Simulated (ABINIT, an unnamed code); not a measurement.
**BAs (F-43m): elastic constants by linear response**

Aim: elastic and dielectric response of BAs (F-43m).

Program: ABINIT 10.8.3. Level of theory: DFT LDA, scalar-relativistic, plane waves, PseudoDojo norm-conserving pseudopotentials. Results are calculated unless marked as measured.

### 1. Set-up

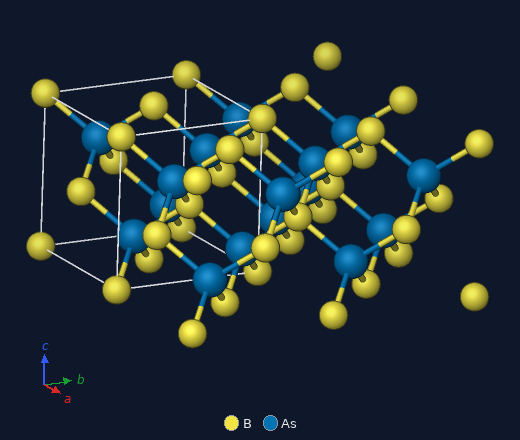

The starting structure, seen slightly off an axis (boron yellow, arsenic blue). 2×2×1 cells are drawn. This picture shows the conventional cell, with its axes. Bonds to atoms that aren't drawn are left out. Some periodic images of atoms are drawn too.

Coordinates:

```cif
data_structure
_symmetry_space_group_name_H-M 'F-43m'
_symmetry_Int_Tables_number 216
_cell_length_a 4.7770
_cell_length_b 4.7770
_cell_length_c 4.7770
_cell_angle_alpha 90.000
_cell_angle_beta 90.000
_cell_angle_gamma 90.000
_cell_volume 109.01
loop_
_atom_site_label
_atom_site_type_symbol
_atom_site_symmetry_multiplicity
_atom_site_Wyckoff_symbol
_atom_site_fract_x
_atom_site_fract_y
_atom_site_fract_z
_atom_site_occupancy
B1 B 4 a 0.00000 0.00000 0.00000 1
As1 As 4 d 0.25000 0.25000 0.75000 1
```

### 2. A probe with smearing

A first run with smearing and empty bands tells whether the crystal has a gap, which decides between fixed occupations and smearing later on.

Contents of probe.abi:

```
# ground state
tolvrs 1.0d-08
prtden 1
prtwf 1

# basis, mesh and filling
ecut 47.0
ecutsm 3.0
ngkpt 6 6 6
nshiftk 1
shiftk 0.0 0.0 0.0
istwfk *1
occopt 7
tsmear 0.005
nband 15
nstep 100
diemac 9.0
prtebands 0
prtgsr 0
useylm 1

# cell and atoms
acell 6.383209678 6.383209678 6.383209678
rprim 
    -0.7071067812 0.0 0.7071067812
    0.0 0.7071067812 0.7071067812
    -0.7071067812 0.7071067812 0.0
ntypat 2
znucl 5 33
natom 2
typat 1 2
xred 
    0.0 0.0 0.0
    0.25 0.25 0.25
pp_dirpath "./pseudo"
pseudos "B.upf, As.upf"
```

Launch:

```sh
$ OMP_NUM_THREADS=1 mpirun -n 8 abinit probe.abi > probe.log
```

Numbers of over 12 decimals in the logs are rounded to 6 here.

probe.abo, the main output file:

```text
[banners, grids, parts of the stress and lines that vanish by symmetry left out]
- input  file    -> probe.abi
- output file    -> probe.abo
- root for input  files -> probei
[...]
Symmetries : space group F-4 3 m (#216); Bravais cF (face-center cubic)
[...]
mpw =        2874          nfft =       64000          nkpt =          16
[...]
== DATASET  1 ==================================================================
[...]
cutoff_energies: {ecut:  47.0, pawecutdg:  -1.0, }
[...]
ETOT  1  -108.63585998891    -1.086E+02 8.791E-01 2.143E+02
 ETOT  2  -108.92265254208    -2.868E-01 6.501E-03 8.865E+01
 ETOT  3  -108.93436579473    -1.171E-02 3.859E-03 1.746E-01
 ETOT  4  -108.93438505943    -1.926E-05 1.157E-03 5.097E-03
 ETOT  5  -108.93438596472    -9.053E-07 7.219E-04 1.595E-04
 ETOT  6  -108.93438598131    -1.660E-08 2.153E-04 1.088E-05
 ETOT  7  -108.93438598224    -9.275E-10 1.310E-04 2.244E-07
 ETOT  8  -108.93438598226    -2.137E-11 9.628E-05 6.013E-10
 At SCF step    8       vres2   =  6.01E-10 < tolvrs=  1.00E-08 =>converged.
[...]
sigma(1 1)=  1.32397005E-04  sigma(3 2)=  0.00000000E+00
  sigma(2 2)=  1.32397005E-04  sigma(3 1)=  0.00000000E+00
  sigma(3 3)=  1.32397005E-04  sigma(2 1)=  0.00000000E+00
[...]
convergence: {deltae: -2.137E-11, res2:  6.013E-10, residm:  9.628E-05, diffor: null, }
etotal    :  -1.08934386E+02
[...]
sigma(1 1)=  1.32397005E-04  sigma(3 2)=  0.00000000E+00
  sigma(2 2)=  1.32397005E-04  sigma(3 1)=  0.00000000E+00
  sigma(3 3)=  1.32397005E-04  sigma(2 1)=  0.00000000E+00
[...]
- sigma(1 1)=  3.89525436E+00  sigma(3 2)=  0.00000000E+00
- sigma(2 2)=  3.89525436E+00  sigma(3 1)=  0.00000000E+00
- sigma(3 3)=  3.89525436E+00  sigma(2 1)=  0.00000000E+00
[...]
fcart     -0.0000000000E+00 -0.0000000000E+00 -0.0000000000E+00
           strten      1.3239700465E-04  1.3239700465E-04  1.3239700465E-04
================================================================================

[key lines of the parts left out:]
pressure_GPa:  -3.8953E+00
```

Wall time 4 s (8 MPI ranks of Arm Neoverse V2, shared host); 31 s of CPU time.

Numbers from this step:

```
volume per atom   : 13.63 Å³
pressure          : -3.895 GPa
gap on the k-mesh : 1.239 eV
```

A gap of 1.2 eV opens on this mesh, so the crystal is taken as an insulator.

### 3. Relaxation

The harmonic expansion needs vanishing forces, and a free crystal bears no stress, so cell and atoms are brought to rest. Stress is more sensitive to the basis than forces are: the last 3 Ha under the cutoff are smoothed with ecutsm.

Contents of relax.abi:

```
# relaxation
ionmov 2
optcell 2
dilatmx 1.08
ntime 40
tolmxf 1.0d-05
tolvrs 1.0d-14
prtwf 0
prtden 0
chksymtnons 0

# basis, mesh and filling
ecut 47.0
ecutsm 3.0
ngkpt 10 10 10
nshiftk 1
shiftk 0.0 0.0 0.0
istwfk *1
occopt 1
nband 9
nstep 100
diemac 9.0
prtebands 0
prtgsr 0
useylm 1

# cell and atoms
acell 6.383209678 6.383209678 6.383209678
rprim 
    -0.7071067812 0.0 0.7071067812
    0.0 0.7071067812 0.7071067812
    -0.7071067812 0.7071067812 0.0
ntypat 2
znucl 5 33
natom 2
typat 1 2
xred 
    0.0 0.0 0.0
    0.25 0.25 0.25
pp_dirpath "./pseudo"
pseudos "B.upf, As.upf"
```

Launch:

```sh
$ OMP_NUM_THREADS=1 mpirun -n 8 abinit relax.abi > relax.log
```

relax.abo, the main output file:

```text
[banners, grids, parts of the stress and lines that vanish by symmetry left out]
- input  file    -> relax.abi
- output file    -> relax.abo
- root for input  files -> relaxi
[...]
Symmetries : space group F-4 3 m (#216); Bravais cF (face-center cubic)
[...]
mpw =        3590          nfft =       91125          nkpt =          47
[...]
== DATASET  1 ==================================================================
[...]
cutoff_energies: {ecut:  47.0, pawecutdg:  -1.0, }
[...]
ETOT  1  -106.01971051105    -1.060E+02 2.324E+00 1.868E+03
 ETOT  2  -108.66136537227    -2.642E+00 1.027E-01 3.075E+03
 ETOT  3  -108.90128215229    -2.399E-01 5.948E-03 3.748E+02
 ETOT  4  -108.88099609329     2.029E-02 8.805E-05 6.050E+02
 ETOT  5  -108.93073053611    -4.973E-02 2.338E-03 4.710E+01
[...]
At SCF step   16       vres2   =  4.73E-16 < tolvrs=  1.00E-14 =>converged.
[...]
sigma(1 1)=  1.33452555E-04  sigma(3 2)=  0.00000000E+00
  sigma(2 2)=  1.33452555E-04  sigma(3 1)=  0.00000000E+00
  sigma(3 3)=  1.33452555E-04  sigma(2 1)=  0.00000000E+00
[...]
convergence: {deltae: -3.979E-12, res2:  4.731E-16, residm:  2.284E-18, diffor: null, }
etotal    :  -1.08935077E+02
[...]
ETOT  1  -108.93217439648    -1.089E+02 1.272E+00 4.457E+01
[...]
At SCF step   12       vres2   =  7.65E-16 < tolvrs=  1.00E-14 =>converged.
[...]
sigma(1 1)=  7.86979244E-05  sigma(3 2)=  0.00000000E+00
  sigma(2 2)=  7.86979244E-05  sigma(3 1)=  0.00000000E+00
  sigma(3 3)=  7.86979244E-05  sigma(2 1)=  0.00000000E+00
[...]
convergence: {deltae:  8.583E-12, res2:  7.654E-16, residm:  1.308E-17, diffor: null, }
etotal    :  -1.08935311E+02
[...]
ETOT  1  -108.92942761096    -1.089E+02 7.906E-02 8.632E+01
[...]
At SCF step   12       vres2   =  7.75E-16 < tolvrs=  1.00E-14 =>converged.
[...]
sigma(1 1)= -2.86031080E-06  sigma(3 2)=  0.00000000E+00
  sigma(2 2)= -2.86031080E-06  sigma(3 1)=  0.00000000E+00
  sigma(3 3)= -2.86031080E-06  sigma(2 1)=  0.00000000E+00
[...]
convergence: {deltae: -4.917E-12, res2:  7.752E-16, residm:  2.596E-17, diffor: null, }
etotal    :  -1.08935428E+02
[...]
ETOT  1  -108.93542126051    -1.089E+02 3.904E-09 1.036E-01
[...]
ETOT  8  -108.93542841114    -2.132E-12 1.815E-14 1.859E-12
 ETOT  9  -108.93542841114     9.663E-13 6.271E-16 2.459E-15
 At SCF step    9       vres2   =  2.46E-15 < tolvrs=  1.00E-14 =>converged.
[...]
sigma(1 1)=  5.64483332E-08  sigma(3 2)=  0.00000000E+00
  sigma(2 2)=  5.64483331E-08  sigma(3 1)=  0.00000000E+00
  sigma(3 3)=  5.64483331E-08  sigma(2 1)=  0.00000000E+00
[...]
convergence: {deltae:  9.663E-13, res2:  2.459E-15, residm:  6.271E-16, diffor: null, }
etotal    :  -1.08935428E+02
[...]
At Broyd/MD step   4, gradients are converged :
[...]
sigma(1 1)=  5.64483332E-08  sigma(3 2)=  0.00000000E+00
  sigma(2 2)=  5.64483331E-08  sigma(3 1)=  0.00000000E+00
  sigma(3 3)=  5.64483331E-08  sigma(2 1)=  0.00000000E+00
[...]
- sigma(1 1)=  1.66076730E-03  sigma(3 2)=  0.00000000E+00
- sigma(2 2)=  1.66076730E-03  sigma(3 1)=  0.00000000E+00
- sigma(3 3)=  1.66076730E-03  sigma(2 1)=  0.00000000E+00
[...]
fcart     -0.0000000000E+00 -0.0000000000E+00 -0.0000000000E+00
           strten      5.6448333150E-08  5.6448333147E-08  5.6448333147E-08
================================================================================

[key lines of the parts left out:]
pressure_GPa:  -1.6608E-03
Total energy (etotal) [Ha]= -1.08935428411143E+02
```

Run time: 34 s. Hardware: 8 MPI ranks.

Relaxation path:

| step | energy less that of the first step (eV) | largest force (eV/Å) | volume (Å³) |
| --- | --- | --- | --- |
| 1 | 0.0000 | 0.0000 | 27.25 |
| 2 | -0.0064 | 0.0000 | 26.93 |
| 3 | -0.0096 | 0.0000 | 26.48 |
| 4 | -0.0096 | 0.0000 | 26.49 |

| conventional cell, symmetrised | before | after | change |
| --- | --- | --- | --- |
| a (Å) | 4.777 | 4.732 | -0.9 % |
| b (Å) | 4.777 | 4.732 | -0.9 % |
| c (Å) | 4.777 | 4.732 | -0.9 % |
| volume (Å³/atom) | 13.63 | 13.25 | -2.8 % |

The relaxed structure:

```xyz
2
Lattice="-2.3660 0.0000 2.3660 0.0000 2.3660 2.3660 -2.3660 2.3660 0.0000" Properties=species:S:1:pos:R:3 pbc="T T T"
B     0.0000    0.0000    0.0000
As   -1.1830    1.1830    1.1830
```

This step gave:

- volume per atom: 13.25 Å³
- pressure: -0.001661 GPa

The volume changes by -2.8 % in this run and stands -2.8 % from the first cell.

### 4. Self-consistent run for the response

First-order wavefunctions inherit every error of the ground state, hence the very tight tolvrs. The mesh is shifted off Γ, since shifted meshes converge sums over the zone faster. ecutsm smooths the kinetic energy at the cutoff, which the strain response needs since the basis changes with the cell.

Contents of gs.abi:

```
# ground state
tolvrs 1.0d-16
prtden 1
prtwf 1

# basis, mesh and filling
ecut 47.0
ecutsm 3.0
ngkpt 8 8 8
nshiftk 4
shiftk 
    0.5 0.5 0.5
    0.5 0.0 0.0
    0.0 0.5 0.0
    0.0 0.0 0.5
istwfk *1
occopt 1
nband 9
nstep 100
diemac 9.0
prtebands 0
prtgsr 0
useylm 1

# cell and atoms
acell 6.323207134 6.323207134 6.323207134
rprim 
    -0.7071067812 0.0 0.7071067812
    0.0 0.7071067812 0.7071067812
    -0.7071067812 0.7071067812 0.0
ntypat 2
znucl 5 33
natom 2
typat 1 2
xred 
    0.0 0.0 0.0
    0.25 0.25 0.25
pp_dirpath "./pseudo"
pseudos "B.upf, As.upf"
```

Launch:

```sh
$ OMP_NUM_THREADS=1 mpirun -n 8 abinit gs.abi > gs.log
```

gs.abo, the main output file:

```text
[banners, grids, parts of the stress and lines that vanish by symmetry left out]
- input  file    -> gs.abi
- output file    -> gs.abo
- root for input  files -> gsi
[...]
Symmetries : space group F-4 3 m (#216); Bravais cF (face-center cubic)
[...]
mpw =        2767          nfft =       64000          nkpt =          60
[...]
== DATASET  1 ==================================================================
[...]
cutoff_energies: {ecut:  47.0, pawecutdg:  -1.0, }
[...]
ETOT  1  -105.97143254386    -1.060E+02 1.901E+00 1.203E+03
 ETOT  2  -108.69867523779    -2.727E+00 1.880E-02 1.909E+03
 ETOT  3  -108.90614110264    -2.075E-01 4.410E-03 2.323E+02
 ETOT  4  -108.88327902016     2.286E-02 6.975E-05 4.165E+02
 ETOT  5  -108.93209426092    -4.882E-02 1.653E-03 2.574E+01
[...]
ETOT 16  -108.93544291383    -3.268E-12 2.055E-18 4.785E-15
 ETOT 17  -108.93544291383     1.663E-12 1.693E-19 1.528E-17
 At SCF step   17       vres2   =  1.53E-17 < tolvrs=  1.00E-16 =>converged.
[...]
sigma(1 1)=  2.25567995E-08  sigma(3 2)=  0.00000000E+00
  sigma(2 2)=  2.25567995E-08  sigma(3 1)=  0.00000000E+00
  sigma(3 3)=  2.25567995E-08  sigma(2 1)=  0.00000000E+00
[...]
convergence: {deltae:  1.663E-12, res2:  1.528E-17, residm:  1.693E-19, diffor: null, }
etotal    :  -1.08935443E+02
[...]
sigma(1 1)=  2.25567995E-08  sigma(3 2)=  0.00000000E+00
  sigma(2 2)=  2.25567995E-08  sigma(3 1)=  0.00000000E+00
  sigma(3 3)=  2.25567995E-08  sigma(2 1)=  0.00000000E+00
[...]
- sigma(1 1)=  6.63643953E-04  sigma(3 2)=  0.00000000E+00
- sigma(2 2)=  6.63643953E-04  sigma(3 1)=  0.00000000E+00
- sigma(3 3)=  6.63643953E-04  sigma(2 1)=  0.00000000E+00
[...]
fcart     -0.0000000000E+00 -0.0000000000E+00 -0.0000000000E+00
           strten      2.2556799477E-08  2.2556799477E-08  2.2556799477E-08
================================================================================

[key lines of the parts left out:]
pressure_GPa:  -6.6364E-04
```

It took 11 s on 8 MPI ranks; 85 s of CPU time.

This step gave:

* pressure: -6.64e-4 GPa

The cell stands at -6.6e-4 GPa, close enough for phonons.

### 5. The gap at rest

Empty bands on the ground state's density check that the gap assumed so far is there in this cell.

Contents of gap.abi:

```
# empty bands on the ground state's density
iscf -2
getden_filepath "gso_DEN"
tolwfr 1.0d-12
nbdbuf 2
prtwf 0

# basis, mesh and filling
ecut 47.0
ecutsm 3.0
ngkpt 12 12 12
nshiftk 1
shiftk 0.0 0.0 0.0
istwfk *1
occopt 1
nband 13
nstep 100
diemac 9.0
prtebands 0
prtgsr 0
useylm 1

# cell and atoms
acell 6.323207134 6.323207134 6.323207134
rprim 
    -0.7071067812 0.0 0.7071067812
    0.0 0.7071067812 0.7071067812
    -0.7071067812 0.7071067812 0.0
ntypat 2
znucl 5 33
natom 2
typat 1 2
xred 
    0.0 0.0 0.0
    0.25 0.25 0.25
pp_dirpath "./pseudo"
pseudos "B.upf, As.upf"
```

Launch:

```sh
$ OMP_NUM_THREADS=1 mpirun -n 8 abinit gap.abi > gap.log
```

gap.abo, the main output file:

```text
[banners, grids, parts of the stress and lines that vanish by symmetry left out]
- input  file    -> gap.abi
- output file    -> gap.abo
- root for input  files -> gapi
[...]
Symmetries : space group F-4 3 m (#216); Bravais cF (face-center cubic)
[...]
mpw =        2786          nfft =       64000          nkpt =          72
[...]
== DATASET  1 ==================================================================
[...]
cutoff_energies: {ecut:  47.0, pawecutdg:  -1.0, }
[...]
-outvars: echo values of variables after computation
            acell      6.3232071340E+00  6.3232071340E+00  6.3232071340E+00 Bohr
================================================================================
```

Run time: 7.3 s. Hardware: 8 MPI ranks.

Read from the output:

```
gap on the k-mesh : 1.122 eV
```

In this cell the gap on the mesh is 1.1 eV, indirect (smallest direct 3.3 eV), so fixed occupations hold.

(Part 1 of 4 ends here.)

[Host names and launcher messages were left out of these logs when they were recorded.]

[Logs are printed without paths, hosts, clocks, repeated set-up lines and the standing remarks that a program may print on its own settings, such as how far it seeks lower states.]

[Hosts, paths, dates, database ids (printed as entryN), source tags and the programs' standing remarks are cut or masked in the printed files.]
